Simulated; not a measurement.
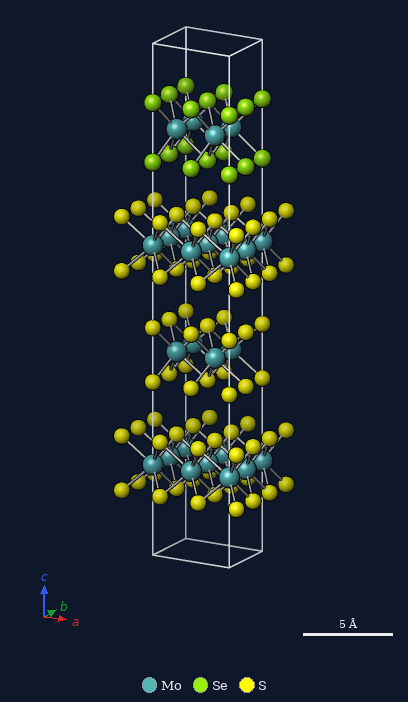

Figure 1. The input geometry (ball-and-stick view of the 2 × 2 repeat of the cell, with the vacuum cut short, seen slightly off an axis; bonded neighbours outside the cell are drawn too). An atom can appear more than once, as a periodic image.

**Run report: Mo$_{2}$SeS$_{3}$, geometry relaxation (part 1 of 3)**

The run: geometry relaxation of Mo$_{2}$SeS$_{3}$ (P3m1, 12 atoms in the cell). Method and program: DFT, r2SCAN+rVV10, plane waves, PAW, no spin polarisation.

The structure derives from a Materials Project entry. The geometry comes from this level: PBEsol.

## Log
```
Engine: dft, aarch64-unknown-linux-gnu
Pseudopotentials: kind: paw
Pseudopotential: Mo, paw, valence charge 14, recommended cutoff 500 eV (meta_gga), Mo.paw
Pseudopotential: Se, paw, valence charge 16, recommended cutoff 500 eV (meta_gga), Se.paw
Pseudopotential: S, paw, valence charge 6, recommended cutoff 500 eV (meta_gga), S.paw
Functional definition: r2SCAN+rVV10
  parameter k0 = 0.174
  parameter k1 = 0.065
  parameter a1 = 4.9479
  exchange = r2scan_x(k0 = k0, k1 = k1, a1 = a1)
  correlation = r2scan_c + rvv10(11.95, 0.0093)
Crystal: 12 atoms, lattice volume = 296.943 Å³
Basis set: ecut = 500 eV, 7499 PW (Γ), exchange–correlation on 108×108×1152 points (64 copies of the dense FFT grid, shifted against one another)
Bands: 75, of which v1, the nominal top of the filled ones, is band 62 counted from 1 (61 counted from 0)
Symmetry: 6 space group operations
Space group: P3m1 (ITA 156), of the structure as read, at distance tolerance 6.7e-5 Å
k-points: 38 of 288 (time reversal used)
Non-local potential: Mo, projectors of the file, l = 0: 3, l = 1: 2, l = 2: 2, l = 3: 1
Non-local potential: Se, projectors of the file, l = 0: 2, l = 1: 2, l = 2: 3, l = 3: 1
Non-local potential: S, projectors of the file, l = 0: 2, l = 1: 2, l = 2: 2
PAW form: soft (Blöchl's): semilocal exchange-correlation on the pseudo side does not see the compensation charge
rVV10 density: all electrons in the spheres
PAW frozen core: Mo, regenerated for the run's functional (the file was generated under x = pbe(κ = 0.804, μ = 0.2195149727645171), c = pbe(β = 0.06672455060314922))
PAW frozen core: Se, regenerated for the run's functional (the file was generated under x = pbe(κ = 0.804, μ = 0.2195149727645171), c = pbe(β = 0.06672455060314922))
PAW frozen core: S, regenerated for the run's functional (the file was generated under x = pbe(κ = 0.804, μ = 0.2195149727645171), c = pbe(β = 0.06672455060314922))
PAW one-centre angular grid: Mo, 590 points (default); XC on 160 Gauss nodes
PAW one-centre angular grid: Se, 590 points (default); XC on 160 Gauss nodes
PAW one-centre angular grid: S, 302 points (default); XC on 160 Gauss nodes
Initial density: superposition of atomic densities (neutral atoms: chi_scale 0, normalization atom), corrected by the library's trained network
Initial wavefunctions: pseudopotential atomic-orbital guess
Functional: x = r2scan, c = r2scan + rvv10(b = 11.95, C = 0.0093); τ floored in thin density (d = 2e-4 eV/Å³)
SCF iter   1: F=—  HF=-36260.335004 eV  |F-HF|=—  |Δ(HF+E_count)|=         —  Δρ=9.85e-3  dr2=5.73e-1  dr2_τ=1.88e-1  ethr=1.77e-3  ⟨swp⟩=7.6  Hψ=12161  notcnv=0  defer=1
preconditioner: auto → Resta (q_TF=auto, 2.359 Å⁻¹)  ε∞=5.8  [insulator: Δε(μ)=0.880 eV  Ē_g=8.342 eV  σ=0.030 eV  W_gap=1.00  n_scr=66 (ndim 8)  ℏωp=18.3 eV  f_vac=0.267  D(μ)=0.00/eV (n_scr^D=0)  ε∞_Penn≈5.8  vacuum switching on, ρ_ref=5.0e-3 e/Å³]
SCF iter   2: F=—  HF=-36260.465965 eV  |F-HF|=—  |Δ(HF+E_count)|=   1.31e-1  Δρ=4.87e-3  dr2=7.63e-2  dr2_τ=2.15e-2  ethr=4.62e-4  ⟨swp⟩=2.4  Hψ=4650  notcnv=0  defer=220
SCF iter   3: F=—  HF=-36260.469237 eV  |F-HF|=—  |Δ(HF+E_count)|=   3.27e-3  Δρ=2.88e-3  dr2=1.43e-2  dr2_τ=9.10e-4  ethr=6.15e-5  ⟨swp⟩=2.2  Hψ=3834  notcnv=0  defer=220
SCF iter   4: F=—  HF=-36260.476469 eV  |F-HF|=—  |Δ(HF+E_count)|=   7.23e-3  Δρ=9.60e-4  dr2=6.96e-3  dr2_τ=4.27e-4  ethr=1.16e-5  ⟨swp⟩=2.3  Hψ=4315  notcnv=0  defer=220
SCF iter   5: F=—  HF=-36260.476372 eV  |F-HF|=—  |Δ(HF+E_count)|=   9.66e-5  Δρ=2.21e-4  dr2=2.79e-4  dr2_τ=3.29e-5  ethr=5.62e-6  ⟨swp⟩=2.4  Hψ=3863  notcnv=0  defer=192
SCF iter   6: F=—  HF=-36260.476379 eV  |F-HF|=—  |Δ(HF+E_count)|=   6.34e-6  Δρ=1.16e-4  dr2=1.17e-4  dr2_τ=5.97e-6  ethr=2.25e-7  ⟨swp⟩=2.7  Hψ=5217  notcnv=0  defer=182
SCF iter   7: F=—  HF=-36260.476377 eV  |F-HF|=—  |Δ(HF+E_count)|=   1.42e-6  Δρ=4.47e-5  dr2=1.56e-5  dr2_τ=6.57e-7  ethr=9.41e-8  ⟨swp⟩=2.0  Hψ=3558  notcnv=0  defer=182
SCF iter   8: F=—  HF=-36260.476308 eV  |F-HF|=—  |Δ(HF+E_count)|=   6.91e-5  Δρ=1.81e-5  dr2=2.42e-6  dr2_τ=1.06e-7  ethr=1.26e-8  ⟨swp⟩=2.0  Hψ=4835  notcnv=0  defer=182
SCF iter   9: F=—  HF=-36260.476309 eV  |F-HF|=—  |Δ(HF+E_count)|=   2.98e-7  Δρ=8.75e-6  dr2=4.76e-7  dr2_τ=2.86e-8  ethr=1.95e-9  ⟨swp⟩=2.2  Hψ=4879  notcnv=0  defer=182
SCF iter  10: F=—  HF=-36260.476309 eV  |F-HF|=—  |Δ(HF+E_count)|=   3.21e-7  Δρ=3.88e-6  dr2=1.41e-7  dr2_τ=6.13e-9  ethr=8.06e-11  ⟨swp⟩=11.0  Hψ=21921  notcnv=0
SCF iter  11: F=-36260.476309 eV  HF=-36260.476309 eV  |F-HF|=1.26e-8  |Δ(HF+E_count)|=   4.75e-8  Δρ=1.89e-6  dr2=4.09e-8  dr2_τ=1.29e-9  ethr=8.06e-11  ⟨swp⟩=10.2  Hψ=20489  notcnv=0
SCF 1 converged in 11 iterations: F = -36260.476309 eV  dr2 = 4.09e-8
  Residual-converged pass: ⟨swp⟩=1.1  Hψ=3004  notcnv=0  max |occ|·‖R‖ = 7.1e-9 eV (tolerance 1.0e-8 eV)  dr2=4.09e-8  dr2_τ=1.29e-9  dr2_onsite=1.27e-9  max |Δocc| = 1.5e-19
  greatest PAW one-centre occupation: 1.000 electrons in one spin orbital (limit 2), on the Se atom at site 4 (counted from 0), in its partial waves of l = 2
relax step   1: F+E_penalty+E_count = -36260.47630889 eV  Δ(F+E_penalty+E_count) = +0.000e0 eV  max|allowed force component| = 1.715e-1 eV/Å  Δτ_max = 0.0000 Å  P = +1.896 GPa  Ω = 296.943 Å³  (11 SCF iters, dr2 threshold 1.00e-7 eV, accepted)
Crystal: 12 atoms, lattice volume = 310.206 Å³
Basis set: ecut = 500 eV, 7761 PW (Γ), exchange–correlation on 108×108×1152 points (64 copies of the dense FFT grid, shifted against one another)
rVV10 density: all electrons in the spheres
Initial density: handed on by an earlier stage of this run
Initial wavefunctions: those handed on with the density
iter 1 solved again at ethr=1.23e-4 eV; its pass at ethr=3.10e-3 eV (dr2=1.52e-1 eV) is discarded
SCF iter   1: F=—  HF=-36259.710137 eV  |F-HF|=—  |Δ(HF+E_count)|=         —  Δρ=5.86e-3  dr2=1.65e-1  dr2_τ=1.18e0  ethr=1.23e-4  ⟨swp⟩=2.7  Hψ=15226  notcnv=0  defer=2
preconditioner: auto → Resta (q_TF=auto, 2.342 Å⁻¹)  ε∞=5.9  [insulator: Δε(μ)=0.608 eV  Ē_g=8.057 eV  σ=0.030 eV  W_gap=1.00  n_scr=66 (ndim 8)  ℏωp=17.9 eV  f_vac=0.272  D(μ)=0.00/eV (n_scr^D=0)  ε∞_Penn≈5.9  vacuum switching on, ρ_ref=4.7e-3 e/Å³]
SCF iter   2: F=—  HF=-36260.415651 eV  |F-HF|=—  |Δ(HF+E_count)|=   7.06e-1  Δρ=4.40e-3  dr2=5.27e-2  dr2_τ=5.38e-3  ethr=1.23e-4  ⟨swp⟩=4.1  Hψ=6247  notcnv=0  defer=6
SCF iter   3: F=—  HF=-36260.416612 eV  |F-HF|=—  |Δ(HF+E_count)|=   9.61e-4  Δρ=2.12e-3  dr2=1.84e-2  dr2_τ=2.66e-3  ethr=4.25e-5  ⟨swp⟩=2.3  Hψ=4439  notcnv=0
SCF iter   4: F=—  HF=-36260.417721 eV  |F-HF|=—  |Δ(HF+E_count)|=   1.11e-3  Δρ=4.52e-4  dr2=1.00e-3  dr2_τ=1.47e-4  ethr=1.48e-5  ⟨swp⟩=2.2  Hψ=4986  notcnv=0  defer=2
SCF iter   5: F=—  HF=-36260.417729 eV  |F-HF|=—  |Δ(HF+E_count)|=   7.78e-6  Δρ=2.53e-4  dr2=4.54e-4  dr2_τ=3.48e-5  ethr=8.10e-7  ⟨swp⟩=2.6  Hψ=5129  notcnv=0  defer=2
SCF iter   6: F=—  HF=-36260.417748 eV  |F-HF|=—  |Δ(HF+E_count)|=   1.94e-5  Δρ=1.30e-4  dr2=1.12e-4  dr2_τ=7.85e-6  ethr=3.66e-7  ⟨swp⟩=2.1  Hψ=3792  notcnv=0  defer=2
SCF iter   7: F=—  HF=-36260.417781 eV  |F-HF|=—  |Δ(HF+E_count)|=   3.29e-5  Δρ=5.05e-5  dr2=2.58e-5  dr2_τ=8.25e-7  ethr=9.03e-8  ⟨swp⟩=2.0  Hψ=3830  notcnv=0  defer=2
SCF iter   8: F=—  HF=-36260.417788 eV  |F-HF|=—  |Δ(HF+E_count)|=   7.09e-6  Δρ=2.19e-5  dr2=4.25e-6  dr2_τ=1.77e-7  ethr=2.08e-8  ⟨swp⟩=2.1  Hψ=3943  notcnv=0  defer=2
SCF iter   9: F=-36260.417793 eV  HF=-36260.417793 eV  |F-HF|=1.64e-7  |Δ(HF+E_count)|=   4.80e-6  Δρ=7.62e-6  dr2=6.59e-7  dr2_τ=2.54e-8  ethr=9.68e-10  ⟨swp⟩=12.0  Hψ=26767  notcnv=0
SCF 2 converged in 9 iterations: F = -36260.417793 eV  dr2 = 6.59e-7
relax step   2: F+E_penalty+E_count = -36260.41779317 eV  Δ(F+E_penalty+E_count) = +5.852e-2 eV  max|allowed force component| = 2.964e-1 eV/Å  Δτ_max = 0.0980 Å  P = -1.255 GPa  Ω = 310.206 Å³  energy of the carried Pulay correction = -2.121e-3 eV  (9 SCF iters, dr2 threshold 1.20e-6 eV, rejected (line search))
Crystal: 12 atoms, lattice volume = 300.838 Å³
Basis set: ecut = 500 eV, 7605 PW (Γ), exchange–correlation on 108×108×1152 points (64 copies of the dense FFT grid, shifted against one another)
rVV10 density: all electrons in the spheres
iter 1 solved again at ethr=3.82e-5 eV; its pass at ethr=3.10e-3 eV (dr2=4.73e-2 eV) is discarded
SCF iter   1: F=—  HF=-36260.244357 eV  |F-HF|=—  |Δ(HF+E_count)|=         —  Δρ=4.18e-3  dr2=5.06e-2  dr2_τ=5.40e-1  ethr=3.82e-5  ⟨swp⟩=3.5  Hψ=15115  notcnv=0  defer=6
preconditioner: auto → Resta (q_TF=auto, 2.354 Å⁻¹)  ε∞=6.0  [insulator: Δε(μ)=0.823 eV  Ē_g=8.165 eV  σ=0.030 eV  W_gap=1.00  n_scr=66 (ndim 8)  ℏωp=18.2 eV  f_vac=0.266  D(μ)=0.00/eV (n_scr^D=0)  ε∞_Penn≈6.0  vacuum switching on, ρ_ref=4.8e-3 e/Å³]
SCF iter   2: F=—  HF=-36260.517007 eV  |F-HF|=—  |Δ(HF+E_count)|=   2.73e-1  Δρ=2.75e-3  dr2=1.79e-2  dr2_τ=1.32e-3  ethr=3.82e-5  ⟨swp⟩=4.7  Hψ=6129  notcnv=0  defer=6
SCF iter   3: F=—  HF=-36260.520512 eV  |F-HF|=—  |Δ(HF+E_count)|=   3.50e-3  Δρ=1.12e-3  dr2=1.05e-2  dr2_τ=8.74e-4  ethr=1.44e-5  ⟨swp⟩=4.1  Hψ=5071  notcnv=0  defer=9
SCF iter   4: F=—  HF=-36260.519782 eV  |F-HF|=—  |Δ(HF+E_count)|=   7.31e-4  Δρ=3.00e-4  dr2=4.15e-4  dr2_τ=6.74e-5  ethr=8.48e-6  ⟨swp⟩=3.1  Hψ=4026  notcnv=0  defer=14
SCF iter   5: F=—  HF=-36260.519803 eV  |F-HF|=—  |Δ(HF+E_count)|=   2.09e-5  Δρ=1.62e-4  dr2=1.95e-4  dr2_τ=1.02e-5  ethr=3.35e-7  ⟨swp⟩=3.0  Hψ=5262  notcnv=0  defer=13
SCF iter   6: F=—  HF=-36260.519807 eV  |F-HF|=—  |Δ(HF+E_count)|=   4.10e-6  Δρ=7.94e-5  dr2=3.92e-5  dr2_τ=2.04e-6  ethr=1.58e-7  ⟨swp⟩=2.0  Hψ=3711  notcnv=0  defer=12
SCF iter   7: F=—  HF=-36260.519815 eV  |F-HF|=—  |Δ(HF+E_count)|=   7.97e-6  Δρ=3.91e-5  dr2=1.41e-5  dr2_τ=8.59e-7  ethr=3.16e-8  ⟨swp⟩=2.0  Hψ=3914  notcnv=0  defer=12
SCF iter   8: F=—  HF=-36260.519817 eV  |F-HF|=—  |Δ(HF+E_count)|=   1.92e-6  Δρ=1.36e-5  dr2=1.48e-6  dr2_τ=9.97e-8  ethr=1.14e-8  ⟨swp⟩=2.0  Hψ=3612  notcnv=0  defer=12
SCF iter   9: F=—  HF=-36260.519750 eV  |F-HF|=—  |Δ(HF+E_count)|=   6.62e-5  Δρ=4.54e-6  dr2=2.67e-7  dr2_τ=5.58e-9  ethr=1.20e-9  ⟨swp⟩=2.1  Hψ=4980  notcnv=0  defer=12
SCF iter  10: F=—  HF=-36260.519751 eV  |F-HF|=—  |Δ(HF+E_count)|=   2.77e-7  Δρ=2.38e-6  dr2=6.32e-8  dr2_τ=1.61e-9  ethr=2.16e-10  ⟨swp⟩=2.0  Hψ=5030  notcnv=0  defer=12
SCF iter  11: F=—  HF=-36260.519751 eV  |F-HF|=—  |Δ(HF+E_count)|=   8.64e-8  Δρ=1.69e-6  dr2=3.15e-8  dr2_τ=1.38e-9  ethr=5.10e-11  ⟨swp⟩=3.0  Hψ=5315  notcnv=0  defer=12
SCF iter  12: F=—  HF=-36260.519751 eV  |F-HF|=—  |Δ(HF+E_count)|=   4.48e-9  Δρ=7.44e-7  dr2=5.38e-9  dr2_τ=1.47e-10  ethr=2.54e-11  ⟨swp⟩=2.1  Hψ=3871  notcnv=0  defer=12
SCF iter  13: F=—  HF=-36260.519751 eV  |F-HF|=—  |Δ(HF+E_count)|=   1.75e-9  Δρ=4.62e-7  dr2=1.96e-9  dr2_τ=1.35e-10  ethr=4.34e-12  ⟨swp⟩=2.2  Hψ=3824  notcnv=0  defer=12
SCF iter  14: F=-36260.519751 eV  HF=-36260.519751 eV  |F-HF|=1.46e-11  |Δ(HF+E_count)|=  1.46e-10  Δρ=1.57e-7  dr2=1.11e-10  dr2_τ=1.10e-11  ethr=1.00e-12  ⟨swp⟩=6.9  Hψ=17481  notcnv=0
SCF 3 converged in 14 iterations: F = -36260.519751 eV  dr2 = 1.11e-10
relax step   3: F+E_penalty+E_count = -36260.51975066 eV  Δ(F+E_penalty+E_count) = -4.344e-2 eV  max|allowed force component| = 7.282e-2 eV/Å  Δτ_max = 0.0503 Å  P = +0.101 GPa  Ω = 300.838 Å³  energy of the carried Pulay correction = -6.328e-4 eV  (14 SCF iters, accepted)
Crystal: 12 atoms, lattice volume = 301.311 Å³
Basis set: ecut = 500 eV, 7629 PW (Γ), exchange–correlation on 108×108×1152 points (64 copies of the dense FFT grid, shifted against one another)
rVV10 density: all electrons in the spheres
iter 1 solved again at ethr=3.43e-5 eV; its pass at ethr=3.10e-3 eV (dr2=4.25e-2 eV) is discarded
SCF iter   1: F=—  HF=-36260.117306 eV  |F-HF|=—  |Δ(HF+E_count)|=         —  Δρ=4.78e-3  dr2=4.26e-2  dr2_τ=8.78e-1  ethr=3.43e-5  ⟨swp⟩=3.7  Hψ=13305  notcnv=0  defer=2
preconditioner: auto → Resta (q_TF=auto, 2.353 Å⁻¹)  ε∞=6.0  [insulator: Δε(μ)=0.874 eV  Ē_g=8.148 eV  σ=0.030 eV  W_gap=1.00  n_scr=66 (ndim 8)  ℏωp=18.2 eV  f_vac=0.266  D(μ)=0.00/eV (n_scr^D=0)  ε∞_Penn≈6.0  vacuum switching on, ρ_ref=4.8e-3 e/Å³]
SCF iter   2: F=—  HF=-36260.512006 eV  |F-HF|=—  |Δ(HF+E_count)|=   3.95e-1  Δρ=3.39e-3  dr2=2.43e-2  dr2_τ=2.11e-3  ethr=3.43e-5  ⟨swp⟩=4.3  Hψ=6146  notcnv=0  defer=4
SCF iter   3: F=—  HF=-36260.516097 eV  |F-HF|=—  |Δ(HF+E_count)|=   4.09e-3  Δρ=1.36e-3  dr2=5.93e-3  dr2_τ=6.97e-4  ethr=1.96e-5  ⟨swp⟩=3.0  Hψ=4241  notcnv=0
SCF iter   4: F=—  HF=-36260.517157 eV  |F-HF|=—  |Δ(HF+E_count)|=   1.06e-3  Δρ=3.57e-4  dr2=5.92e-4  dr2_τ=9.79e-5  ethr=4.79e-6  ⟨swp⟩=2.1  Hψ=5436  notcnv=0  defer=4
SCF iter   5: F=—  HF=-36260.517142 eV  |F-HF|=—  |Δ(HF+E_count)|=   1.49e-5  Δρ=1.96e-4  dr2=2.84e-4  dr2_τ=1.73e-5  ethr=4.77e-7  ⟨swp⟩=3.0  Hψ=5308  notcnv=0  defer=4
SCF iter   6: F=—  HF=-36260.517050 eV  |F-HF|=—  |Δ(HF+E_count)|=   9.18e-5  Δρ=8.85e-5  dr2=2.96e-5  dr2_τ=1.18e-6  ethr=2.29e-7  ⟨swp⟩=2.0  Hψ=3565  notcnv=0  defer=4
SCF iter   7: F=—  HF=-36260.517055 eV  |F-HF|=—  |Δ(HF+E_count)|=   4.62e-6  Δρ=3.89e-5  dr2=1.18e-5  dr2_τ=7.50e-7  ethr=2.39e-8  ⟨swp⟩=2.1  Hψ=4041  notcnv=0  defer=4
SCF iter   8: F=—  HF=-36260.517054 eV  |F-HF|=—  |Δ(HF+E_count)|=   6.56e-7  Δρ=8.65e-6  dr2=4.42e-7  dr2_τ=2.64e-8  ethr=9.52e-9  ⟨swp⟩=2.0  Hψ=3586  notcnv=0  defer=4
SCF iter   9: F=-36260.517055 eV  HF=-36260.517055 eV  |F-HF|=5.27e-9  |Δ(HF+E_count)|=   3.05e-7  Δρ=3.76e-6  dr2=1.22e-7  dr2_τ=4.72e-9  ethr=2.67e-10  ⟨swp⟩=11.1  Hψ=23320  notcnv=0
SCF 4 converged in 9 iterations: F = -36260.517055 eV  dr2 = 1.22e-7
  Residual-converged pass: ⟨swp⟩=1.0  Hψ=3002  notcnv=0  max |occ|·‖R‖ = 7.0e-9 eV (tolerance 1.0e-8 eV)  dr2=1.22e-7  dr2_τ=4.72e-9  dr2_onsite=1.26e-8  max |Δocc| = 3.7e-18
```

The r2SCAN+rVV10 relaxation behind this (12 atoms in its input) needed 5.9 min of wall time on 4 threads of Arm Neoverse V2, with a peak memory of 2 GiB. The command was `dft run input.yaml --threads 4 --pin off --max-ram 4608MiB --backend cpu --events-out ev --progress --plain --runs-dir out`. The host was shared, so the time is rough. The program was a development build.
